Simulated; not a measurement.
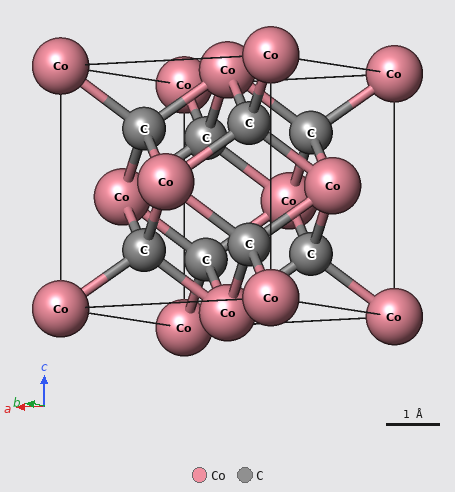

The structure as given in the input (ball-and-stick view of the cell 4 times as large as that of the calculation, set on its symmetry axes, seen at an oblique angle). Near neighbours in the crystal (not all of them lie inside the picture): Co has 8 C at 2.01 Å; C has 4 Co at 2.01 Å.

**Geometry relaxation of CoC₂ (part 1 of 2)**

The run: geometry relaxation of CoC₂ (Fm-3m, 3 atoms in the cell). Method and program: DFT PBE, scalar-relativistic, plane waves, PAW, no spin polarisation.

The structure was made by swapping elements on the sites of another compound; it need not be a known phase. It belongs to a series of runs on one base structure; here: Si -> C on all its sites, cell and atoms relaxed.

### Output
```
Engine: dft, aarch64-unknown-linux-gnu
Pseudopotentials: kind: paw
Pseudopotential: Co, paw, valence charge 17, recommended cutoff 420 eV (normal), Co.paw
Pseudopotential: C, paw, valence charge 4, recommended cutoff 420 eV (normal), C.paw
Functional definition: PBE
  parameter kappa = 0.804
  parameter beta = 0.06672455060314922
  exchange = pbe_x(kappa = kappa, mu = beta*pi^2/3)
  correlation = pbe_c(beta = beta)
Crystal: 3 atoms, lattice volume = 24.937 Å³
Basis set: ecut = 420 eV, 531 PW (Γ), exchange–correlation on 48×48×48 points (8 copies of the dense FFT grid, shifted against one another)
Bands: 17, of which v1, the nominal top of the filled ones, is band 13 counted from 1 (12 counted from 0)
Symmetry: 48 space group operations
Space group: Fm-3m (ITA 225), of the structure as read, at distance tolerance 2.9e-5 Å
k-points: 145 of 4096
Non-local potential: Co, projectors of the file, l = 0: 3, l = 1: 2, l = 2: 3, l = 3: 1
Non-local potential: C, projectors of the file, l = 0: 2, l = 1: 2, l = 2: 1
PAW form: soft (Blöchl's): semilocal exchange-correlation on the pseudo side does not see the compensation charge
PAW one-centre angular grid: Co, 590 points (default); XC on 64 Gauss nodes
PAW one-centre angular grid: C, 110 points (default); XC on 64 Gauss nodes
Initial density: superposition of atomic densities (neutral atoms: chi_scale 0, normalization atom), corrected by the library's trained network
Initial wavefunctions: pseudopotential atomic-orbital guess
Functional: x = pbe(κ = 0.804, μ = 0.2195149727645171), c = pbe(β = 0.06672455060314922)
SCF iter   1: F=—  HF=-5622.912817 eV  |F-HF|=—  |Δ(HF+E_count)|=         —  Δρ=3.34e-2  dr2=2.14e-1  ethr=1.77e-3  ⟨swp⟩=4.4  Hψ=10386  notcnv=0
preconditioner: auto → Kerker (q_TF=auto, 2.729 Å⁻¹)  [metal: Δε(μ)=0.057 eV  Ē_g=8.283 eV  σ=0.100 eV  W_gap=0.31  n_scr=14 (ndim 8)  ℏωp=30.7 eV  f_vac=0.006  D(μ)=1.11/eV (n_scr^D=14)]
SCF iter   2: F=—  HF=-5622.897572 eV  |F-HF|=—  |Δ(HF+E_count)|=   1.52e-2  Δρ=1.29e-2  dr2=3.82e-2  ethr=8.56e-4  ⟨swp⟩=2.0  Hψ=4206  notcnv=0  defer=45
SCF iter   3: F=—  HF=-5622.894487 eV  |F-HF|=—  |Δ(HF+E_count)|=   3.09e-3  Δρ=2.12e-3  dr2=1.25e-3  ethr=1.53e-4  ⟨swp⟩=1.1  Hψ=2437  notcnv=0  defer=45
SCF iter   4: F=—  HF=-5622.894618 eV  |F-HF|=—  |Δ(HF+E_count)|=   1.31e-4  Δρ=5.69e-4  dr2=3.67e-5  ethr=4.99e-6  ⟨swp⟩=2.2  Hψ=3319  notcnv=0  defer=45
SCF iter   5: F=—  HF=-5622.894651 eV  |F-HF|=—  |Δ(HF+E_count)|=   3.22e-5  Δρ=1.37e-4  dr2=4.91e-6  ethr=1.47e-7  ⟨swp⟩=2.0  Hψ=3551  notcnv=0  defer=45
SCF iter   6: F=—  HF=-5622.894655 eV  |F-HF|=—  |Δ(HF+E_count)|=   4.81e-6  Δρ=4.63e-5  dr2=6.75e-7  ethr=1.97e-8  ⟨swp⟩=2.1  Hψ=3026  notcnv=0  defer=45
SCF iter   7: F=-5622.894656 eV  HF=-5622.894656 eV  |F-HF|=2.99e-9  |Δ(HF+E_count)|=   7.12e-7  Δρ=1.28e-5  dr2=3.23e-8  ethr=4.00e-10  ⟨swp⟩=10.4  Hψ=16900  notcnv=0
SCF 1 converged in 7 iterations: F = -5622.894656 eV  dr2 = 3.23e-8
  greatest PAW one-centre occupation: 1.000 electrons in one spin orbital (limit 2), on the Co atom at site 0 (counted from 0), in its partial waves of l = 0
relax step   1: F+E_penalty+E_count = -5622.89465614 eV  Δ(F+E_penalty+E_count) = +0.000e0 eV  max|allowed force component| = 8.327e-17 eV/Å  Δτ_max = 0.0000 Å  P = -9.090 GPa  Ω = 24.937 Å³  (7 SCF iters, dr2 threshold 1.00e-7 eV, accepted)
Crystal: 3 atoms, lattice volume = 24.505 Å³
Initial density: handed on by an earlier stage of this run
Initial wavefunctions: those handed on with the density
iter 1 solved again at ethr=1.70e-5 eV; its pass at ethr=3.10e-3 eV (dr2=4.25e-3 eV) is discarded
SCF iter   1: F=—  HF=-5622.915276 eV  |F-HF|=—  |Δ(HF+E_count)|=         —  Δρ=4.73e-3  dr2=4.17e-3  ethr=1.70e-5  ⟨swp⟩=1.8  Hψ=12811  notcnv=0
preconditioner: auto → LDOS  [metal: Δε(μ)=0.018 eV  Ē_g=8.378 eV  σ=0.100 eV  W_gap=0.10  n_scr=14 (ndim 8)  ℏωp=30.9 eV  f_vac=0.010  D(μ)=1.19/eV (n_scr^D=14)  β→1.0]
SCF iter   2: F=—  HF=-5622.915282 eV  |F-HF|=—  |Δ(HF+E_count)|=   6.08e-6  Δρ=5.31e-3  dr2=4.29e-3  ethr=1.67e-5  ⟨swp⟩=2.7  Hψ=4036  notcnv=0
SCF iter   3: F=—  HF=-5622.914925 eV  |F-HF|=—  |Δ(HF+E_count)|=   3.57e-4  Δρ=1.13e-3  dr2=1.89e-4  ethr=1.67e-5  ⟨swp⟩=2.1  Hψ=2796  notcnv=0
SCF iter   4: F=—  HF=-5622.914906 eV  |F-HF|=—  |Δ(HF+E_count)|=   1.86e-5  Δρ=5.15e-4  dr2=4.85e-5  ethr=7.56e-7  ⟨swp⟩=2.1  Hψ=3255  notcnv=0
SCF iter   5: F=—  HF=-5622.914903 eV  |F-HF|=—  |Δ(HF+E_count)|=   3.09e-6  Δρ=2.32e-4  dr2=8.24e-6  ethr=1.94e-7  ⟨swp⟩=1.0  Hψ=2465  notcnv=0
SCF iter   6: F=—  HF=-5622.914902 eV  |F-HF|=—  |Δ(HF+E_count)|=   7.40e-7  Δρ=5.09e-5  dr2=4.09e-7  ethr=3.29e-8  ⟨swp⟩=1.0  Hψ=2466  notcnv=0
SCF iter   7: F=-5622.914902 eV  HF=-5622.914902 eV  |F-HF|=7.91e-10  |Δ(HF+E_count)|=   2.65e-8  Δρ=2.06e-6  dr2=1.04e-9  ethr=1.20e-9  ⟨swp⟩=9.0  Hψ=16046  notcnv=0
SCF 2 converged in 7 iterations: F = -5622.914902 eV  dr2 = 1.04e-9
relax step   2: F+E_penalty+E_count = -5622.91490237 eV  Δ(F+E_penalty+E_count) = -2.025e-2 eV  max|allowed force component| = 1.449e-16 eV/Å  Δτ_max = 0.0000 Å  P = -4.866 GPa  Ω = 24.505 Å³  energy of the carried Pulay correction = +1.332e-3 eV  (7 SCF iters, dr2 threshold 3.00e-7 eV, accepted)
Crystal: 3 atoms, lattice volume = 24.025 Å³
Basis set: ecut = 420 eV, 459 PW (Γ), exchange–correlation on 48×48×48 points (8 copies of the dense FFT grid, shifted against one another)
iter 1 solved again at ethr=2.26e-5 eV; its pass at ethr=3.10e-3 eV (dr2=5.65e-3 eV) is discarded
SCF iter   1: F=—  HF=-5622.923849 eV  |F-HF|=—  |Δ(HF+E_count)|=         —  Δρ=5.29e-3  dr2=5.15e-3  ethr=2.26e-5  ⟨swp⟩=1.1  Hψ=13280  notcnv=0
preconditioner: auto → Kerker (q_TF=auto, 2.746 Å⁻¹)  [metal: Δε(μ)=0.025 eV  Ē_g=8.534 eV  σ=0.100 eV  W_gap=0.14  n_scr=14 (ndim 8)  ℏωp=31.2 eV  f_vac=0.010  D(μ)=1.18/eV (n_scr^D=14)]
SCF iter   2: F=—  HF=-5622.923458 eV  |F-HF|=—  |Δ(HF+E_count)|=   3.91e-4  Δρ=2.23e-3  dr2=1.05e-3  ethr=2.06e-5  ⟨swp⟩=1.0  Hψ=2465  notcnv=0
SCF iter   3: F=—  HF=-5622.923371 eV  |F-HF|=—  |Δ(HF+E_count)|=   8.71e-5  Δρ=4.14e-4  dr2=5.49e-5  ethr=4.21e-6  ⟨swp⟩=1.0  Hψ=2465  notcnv=0
SCF iter   4: F=—  HF=-5622.923382 eV  |F-HF|=—  |Δ(HF+E_count)|=   1.20e-5  Δρ=3.12e-4  dr2=2.31e-5  ethr=2.19e-7  ⟨swp⟩=2.6  Hψ=4027  notcnv=0
SCF iter   5: F=—  HF=-5622.923387 eV  |F-HF|=—  |Δ(HF+E_count)|=   4.37e-6  Δρ=9.31e-5  dr2=1.34e-6  ethr=9.22e-8  ⟨swp⟩=2.3  Hψ=3426  notcnv=0
SCF iter   6: F=-5622.923388 eV  HF=-5622.923388 eV  |F-HF|=5.38e-8  |Δ(HF+E_count)|=   1.29e-6  Δρ=2.20e-5  dr2=8.95e-8  ethr=1.20e-9  ⟨swp⟩=9.8  Hψ=17286  notcnv=0
SCF 3 converged in 6 iterations: F = -5622.923388 eV  dr2 = 8.95e-8
relax step   3: F+E_penalty+E_count = -5622.92338820 eV  Δ(F+E_penalty+E_count) = -8.486e-3 eV  max|allowed force component| = 6.322e-17 eV/Å  Δτ_max = 0.0000 Å  P = +0.294 GPa  Ω = 24.025 Å³  energy of the carried Pulay correction = +2.837e-3 eV  (6 SCF iters, dr2 threshold 3.00e-7 eV, accepted)
Crystal: 3 atoms, lattice volume = 24.052 Å³
iter 1 solved again at ethr=6.29e-8 eV; its pass at ethr=3.10e-3 eV (dr2=1.57e-5 eV) is discarded
SCF iter   1: F=—  HF=-5622.923335 eV  |F-HF|=—  |Δ(HF+E_count)|=         —  Δρ=3.17e-4  dr2=1.85e-5  ethr=6.29e-8  ⟨swp⟩=2.2  Hψ=12886  notcnv=0
preconditioner: auto → LDOS  [metal: Δε(μ)=0.025 eV  Ē_g=8.533 eV  σ=0.100 eV  W_gap=0.14  n_scr=14 (ndim 8)  ℏωp=31.2 eV  f_vac=0.010  D(μ)=1.18/eV (n_scr^D=14)  β→1.0]
SCF iter   2: F=—  HF=-5622.923328 eV  |F-HF|=—  |Δ(HF+E_count)|=   7.36e-6  Δρ=3.16e-4  dr2=1.45e-5  ethr=6.29e-8  ⟨swp⟩=2.8  Hψ=4176  notcnv=0
SCF iter   3: F=—  HF=-5622.923327 eV  |F-HF|=—  |Δ(HF+E_count)|=   1.12e-6  Δρ=7.76e-5  dr2=8.79e-7  ethr=5.81e-8  ⟨swp⟩=2.2  Hψ=2852  notcnv=0
SCF iter   4: F=-5622.923326 eV  HF=-5622.923327 eV  |F-HF|=1.21e-7  |Δ(HF+E_count)|=   9.34e-8  Δρ=2.92e-5  dr2=1.51e-7  ethr=8.62e-10  ⟨swp⟩=9.6  Hψ=17128  notcnv=0
SCF 4 converged in 4 iterations: F = -5622.923326 eV  dr2 = 1.51e-7
relax step   4: F+E_penalty+E_count = -5622.92332649 eV  Δ(F+E_penalty+E_count) = +6.171e-5 eV  max|allowed force component| = 1.237e-16 eV/Å  Δτ_max = 0.0000 Å  P = -0.015 GPa  Ω = 24.052 Å³  energy of the carried Pulay correction = +2.752e-3 eV  (4 SCF iters, dr2 threshold 2.15e-7 eV, accepted)
Initial wavefunctions: pseudopotential atomic-orbital guess (no wavefunctions were taken with the density)
iter 1 solved again at ethr=3.71e-8 eV; its pass at ethr=3.10e-3 eV (dr2=9.26e-6 eV) is discarded
SCF iter   1: F=—  HF=-5622.920956 eV  |F-HF|=—  |Δ(HF+E_count)|=         —  Δρ=2.29e-4  dr2=2.01e-6  ethr=3.71e-8  ⟨swp⟩=4.1  Hψ=18414  notcnv=0
preconditioner: auto → LDOS  [metal: Δε(μ)=0.026 eV  Ē_g=8.533 eV  σ=0.100 eV  W_gap=0.14  n_scr=14 (ndim 8)  ℏωp=31.2 eV  f_vac=0.010  D(μ)=1.18/eV (n_scr^D=14)  β→1.0]
SCF iter   2: F=—  HF=-5622.920953 eV  |F-HF|=—  |Δ(HF+E_count)|=   2.68e-6  Δρ=3.26e-4  dr2=1.83e-5  ethr=8.03e-9  ⟨swp⟩=2.5  Hψ=4188  notcnv=0
SCF iter   3: F=—  HF=-5622.920952 eV  |F-HF|=—  |Δ(HF+E_count)|=   1.16e-6  Δρ=2.13e-4  dr2=5.86e-6  ethr=8.03e-9  ⟨swp⟩=2.0  Hψ=4279  notcnv=0
SCF iter   4: F=—  HF=-5622.920951 eV  |F-HF|=—  |Δ(HF+E_count)|=   6.73e-7  Δρ=1.22e-5  dr2=8.87e-9  ethr=8.03e-9  ⟨swp⟩=3.0  Hψ=4299  notcnv=0
SCF iter   5: F=—  HF=-5622.920951 eV  |F-HF|=—  |Δ(HF+E_count)|=   7.97e-9  Δρ=5.40e-6  dr2=3.00e-9  ethr=3.55e-11  ⟨swp⟩=2.0  Hψ=3254  notcnv=0
SCF iter   6: F=-5622.920951 eV  HF=-5622.920951 eV  |F-HF|=1.09e-11  |Δ(HF+E_count)|=  9.91e-11  Δρ=4.32e-7  dr2=1.77e-11  ethr=1.00e-12  ⟨swp⟩=5.1  Hψ=12907  notcnv=0
SCF 5 converged in 6 iterations: F = -5622.920951 eV  dr2 = 1.77e-11
relax step   5: F+E_penalty+E_count = -5622.92095115 eV  Δ(F+E_penalty+E_count) = +2.375e-3 eV  max|allowed force component| = 9.907e-17 eV/Å  Δτ_max = 0.0000 Å  P = -0.145 GPa  Ω = 24.052 Å³  stress off target by 1.45e-1 GPa  SCF on the basis re-selected at this cell (its energy is not comparable with the rows above)  (6 SCF iters)
basis re-selected at this cell: Δ(F+E_penalty+E_count) = +2.375e-3 eV, ΔP = -0.130 GPa vs the last step (what re-selecting the basis moved, of the pressure what is left beyond the Pulay correction that the steps carried, after the strain that the cell walked since its last selection, with what the two solves' SCF thresholds leave and, on support functions, any second-order correction that the steps lacked; it is no measure of the basis error at this ecutwfc). This SCF's stress stands 1.45e-1 GPa from its target on what of the cell is left free (relax.cell.stress_tol is 1.00e-1 GPa) and its largest allowed force component is 9.91e-17 eV/Å (relax.f_tol is 1.00e-2 eV/Å): not within both, so this SCF does not close the relaxation
Crystal: 3 atoms, lattice volume = 24.039 Å³
iter 1 solved again at ethr=1.26e-8 eV; its pass at ethr=3.10e-3 eV (dr2=3.15e-6 eV) is discarded
SCF iter   1: F=—  HF=-5622.921005 eV  |F-HF|=—  |Δ(HF+E_count)|=         —  Δρ=1.41e-4  dr2=3.68e-6  ethr=1.26e-8  ⟨swp⟩=2.2  Hψ=12944  notcnv=0
preconditioner: auto → LDOS  [metal: Δε(μ)=0.026 eV  Ē_g=8.537 eV  σ=0.100 eV  W_gap=0.14  n_scr=14 (ndim 8)  ℏωp=31.2 eV  f_vac=0.010  D(μ)=1.18/eV (n_scr^D=14)  β→1.0]
SCF iter   2: F=—  HF=-5622.920998 eV  |F-HF|=—  |Δ(HF+E_count)|=   6.74e-6  Δρ=1.54e-4  dr2=3.51e-6  ethr=1.26e-8  ⟨swp⟩=2.8  Hψ=4174  notcnv=0
SCF iter   3: F=—  HF=-5622.920998 eV  |F-HF|=—  |Δ(HF+E_count)|=   2.52e-7  Δρ=4.95e-5  dr2=3.27e-7  ethr=1.26e-8  ⟨swp⟩=2.3  Hψ=3324  notcnv=0
SCF iter   4: F=-5622.920998 eV  HF=-5622.920998 eV  |F-HF|=3.69e-8  |Δ(HF+E_count)|=   4.83e-8  Δρ=1.54e-5  dr2=4.23e-8  ethr=2.11e-10  ⟨swp⟩=6.5  Hψ=14942  notcnv=0
SCF 6 converged in 4 iterations: F = -5622.920998 eV  dr2 = 4.23e-8
relax step   6: F+E_penalty+E_count = -5622.92099802 eV  Δ(F+E_penalty+E_count) = -4.687e-5 eV  max|allowed force component| = 1.010e-16 eV/Å  Δτ_max = 0.0000 Å  P = -0.002 GPa  Ω = 24.039 Å³  energy of the carried Pulay correction = +4.105e-5 eV  (4 SCF iters, dr2 threshold 5.27e-8 eV, accepted)
iter 1 solved again at ethr=2.65e-8 eV; its pass at ethr=3.10e-3 eV (dr2=6.63e-6 eV) is discarded
SCF iter   1: F=—  HF=-5622.920993 eV  |F-HF|=—  |Δ(HF+E_count)|=         —  Δρ=1.81e-5  dr2=5.69e-8  ethr=2.65e-8  ⟨swp⟩=4.1  Hψ=18724  notcnv=0
SCF iter   2: F=—  HF=-5622.920990 eV  |F-HF|=—  |Δ(HF+E_count)|=   3.21e-6  Δρ=1.95e-5  dr2=5.33e-8  ethr=2.28e-10  ⟨swp⟩=2.1  Hψ=3713  notcnv=0
SCF iter   3: F=—  HF=-5622.920990 eV  |F-HF|=—  |Δ(HF+E_count)|=   5.22e-9  Δρ=4.25e-6  dr2=3.16e-9  ethr=2.13e-10  ⟨swp⟩=2.2  Hψ=2902  notcnv=0
SCF iter   4: F=-5622.920990 eV  HF=-5622.920990 eV  |F-HF|=2.00e-11  |Δ(HF+E_count)|=  2.26e-10  Δρ=4.79e-7  dr2=2.34e-11  ethr=1.00e-12  ⟨swp⟩=5.4  Hψ=12190  notcnv=0
SCF 7 converged in 4 iterations: F = -5622.920990 eV  dr2 = 2.34e-11
relax step   7: F+E_penalty+E_count = -5622.92098955 eV  Δ(F+E_penalty+E_count) = +8.469e-6 eV  max|allowed force component| = 1.045e-16 eV/Å  Δτ_max = 0.0000 Å  P = -0.006 GPa  Ω = 24.039 Å³  stress off target by 5.61e-3 GPa  SCF on the basis re-selected at this cell (its energy is not comparable with the rows above)  (4 SCF iters)
```

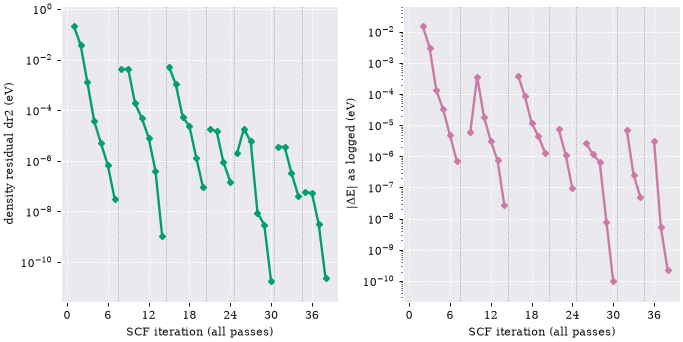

Convergence of the self-consistent field: density residual dr2 and size of the energy change against the SCF iteration. The dotted lines part the SCF passes of the relaxation: geometry steps, rejected trials and re-solves on a re-selected basis. The 7 passes take 4 to 7 iterations each, 38 in all.

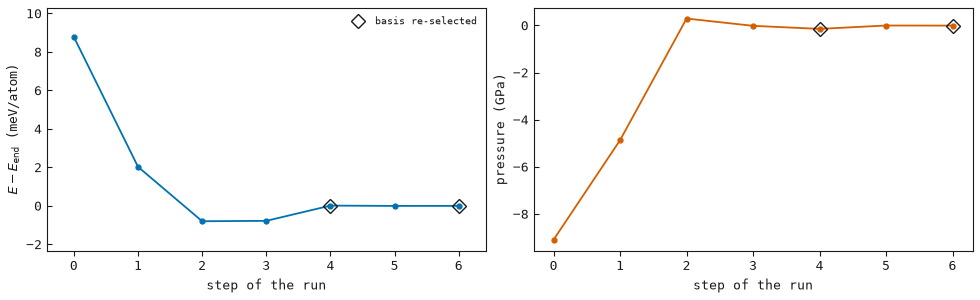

Progress of the relaxation, step by step (the first geometry is step 0 here and step 1 in the log).

Cost: the PBE cell relaxation behind this (3 atoms in its input) took 28 s (wall time) on one thread of Arm Neoverse V2, with a peak memory of 0.35 GiB. Command: `dft run input.yaml --threads 1 --pin off --max-ram 2560MiB --backend cpu --events-out ev --progress --plain --runs-dir out`. The host was shared, and the program was a development build.
